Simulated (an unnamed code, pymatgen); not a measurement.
# Which functional gets the lattice constants of Mo₃Te₄ right?

Mo₃Te₄ in the trigonal space group R3̄; a = 10.179 Å and c = 11.674 Å, as measured (doi:10.1107/S0108270197017812). The cell and the atoms were relaxed at zero pressure with three functionals in the unnamed code.

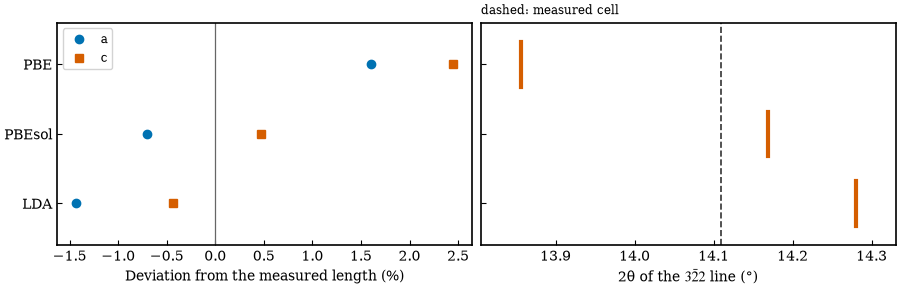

PBEsol comes closest to the measured volume (−0.9 %); LDA gives the smallest cell (−3.3 %) and PBE the largest (+5.8 %). LDA, PBEsol and PBE follow in their usual order: LDA binds most strongly, PBE least. In a powder pattern that matters: with Mo Kα radiation (0.7107 Å) the (32̄2) line stands at 14.11° for the measured cell and between 13.86° and 14.28° for the computed ones. The computed cells leave out thermal expansion and zero-point motion, which usually make a real cell slightly larger; it was measured at 293 K.

| functional | a (Å) | c (Å) | volume (%) |
| --- | --- | --- | --- |
| measured | 10.179 | 11.674 |  |
| LDA | 10.033 | 11.623 | −3.3 |
| PBEsol | 10.107 | 11.729 | −0.9 |
| PBE | 10.342 | 11.960 | +5.8 |

Run times and hardware (Te4Mo3), all on 4 threads of Arm Neoverse V1, shared host:

| program | run | level | atoms | k-mesh | cutoff | wall time |
| --- | --- | --- | --- | --- | --- | --- |
| pymatgen | X-ray powder pattern | – | – | – | – | 1.9 s |
| unnamed code | cell relaxation | PBEsol | 14 | 5×5×5 | 420 eV | 1.8 min |
| unnamed code | cell relaxation | LDA | 14 | 5×5×5 | 420 eV | 1.7 min |
| unnamed code | cell relaxation | PBE | 14 | 5×5×5 | 420 eV | 1.8 min |
